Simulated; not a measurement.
**Au$_{3}$H$_{3}$: single-point calculation**

The run: single-point calculation of Au$_{3}$H$_{3}$. Method and program: RKS LC-wPBE with omega 0.3 1/bohr/def2-TZVP.

The geometry comes from this level: PBE0-D4/def2-TZVP.

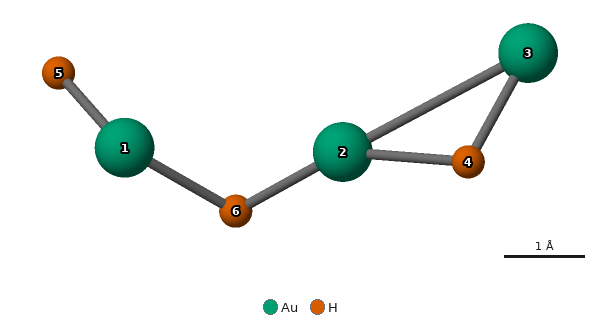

**Figure 1.** The structure as given in the input (ball-and-stick view, seen at a tilt; atoms are numbered from 1 in the order of the input). Sticks mark near contacts. Bond lengths as drawn: Au–Au 2.68 Å and Au–H 1.59 to 1.79 Å.

The input:
```yaml
crystal:
  periodic: [false, false, false]
  atoms:
    - {symbol: Au, position_ang: [1.235416, -1.328195, 1.132850]}
    - {symbol: Au, position_ang: [-0.268004, 0.224961, -0.583277]}
    - {symbol: Au, position_ang: [-1.296441, 2.602589, -1.269903]}
    - {symbol: H, position_ang: [-0.477818, 1.356255, -1.953898]}
    - {symbol: H, position_ang: [0.902987, -1.492349, 2.673949]}
    - {symbol: H, position_ang: [-0.096139, -1.363271, 0.000280]}
basis:
  gaussian: {orbitals: def2-TZVP, initial_orbitals: start.molden}
hamiltonian: {xc: {name: LC-wPBE, parameters: {omega: 0.3/bohr}}}
scf: {omitted_lower_state_checks: [starts]}
output: {orbitals: {seedname: orbitals}}
```

Run as:
```bash
dft run in.yaml --threads 4 --pin off --events-out ev --progress --plain --max-ram 3916MiB
```

The program's output:
```
Functional definition: LC-wPBE
  name "LC-wPBE"
  cite "Vydrov & Scuseria, J. Chem. Phys. 125, 234109 (2006) doi:10.1063/1.2409292"
  cite "Heyd & Scuseria, J. Chem. Phys. 120, 7274 (2004) doi:10.1063/1.1668634"
  cite "Ernzerhof & Perdew, J. Chem. Phys. 109, 3313 (1998) doi:10.1063/1.476928"
  cite "Perdew, Burke & Ernzerhof, Phys. Rev. Lett. 77, 3865 (1996) doi:10.1103/PhysRevLett.77.3865"
  parent pbe
  parameter omega = 0.4/bohr
  exchange = pbe_x_sr(omega) + exact_x_lr(omega)
  correlation = pbe_c
  with omega = 0.3/bohr from the input
these checks for a lower state are left out or cut short: starts
1206 factors; their error is unknown
303 factors; integrals over basis functions are off by at most 1.3e-5 eV
mean field evaluation 1: about -11131.8923 eV, gradient 6.2e0 eV
mean field evaluation 2: about -11132.0241 eV, gradient 4.4e-1 eV
mean field evaluation 4: about -11132.0101 eV, gradient 1.2e-1 eV
mean field evaluation 8: about -11132.0101 eV, gradient 1.6e-5 eV
mean field -11132.01009175 eV, -409.0938253245 hartree, gradient 1.6e-5 eV, S^2 0.000000; 0 other end points of the search recorded, 0 dependent functions left out
reference -11132.01009177 eV, -409.0938253250 hartree; 30, 30 occupied and 108, 108 virtual orbitals, 1206 factors
Total energy: -11132.01009177 eV, -409.0938253250 hartree
Checks for a lower state left out: starts
```

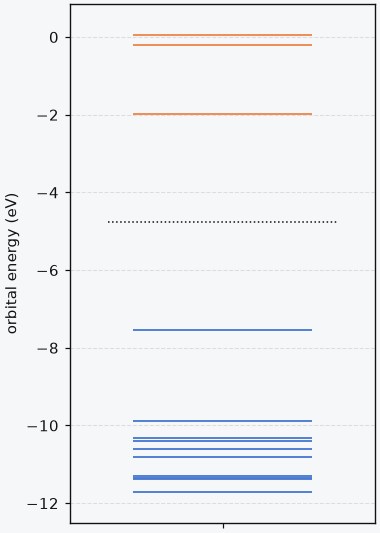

**Figure 2.** Orbital energies near the frontier; the dotted line parts filled from empty levels, and levels within 0.02 eV of each other stand side by side. Highest filled −7.55 eV, lowest empty −1.99 eV, 5.56 eV apart.

Results in brief:

- outcome: converged
- total energy: −11132.0101 eV
- SCF solution under orbital rotations: stable
- HOMO: −7.55 eV
- LUMO: −1.99 eV
- hardware: 4 threads of Arm Neoverse V2, 23 GiB of memory available, shared host
- wall time: 1.8 s (CPU time 6.4 s)
- peak memory: 0.35 GiB
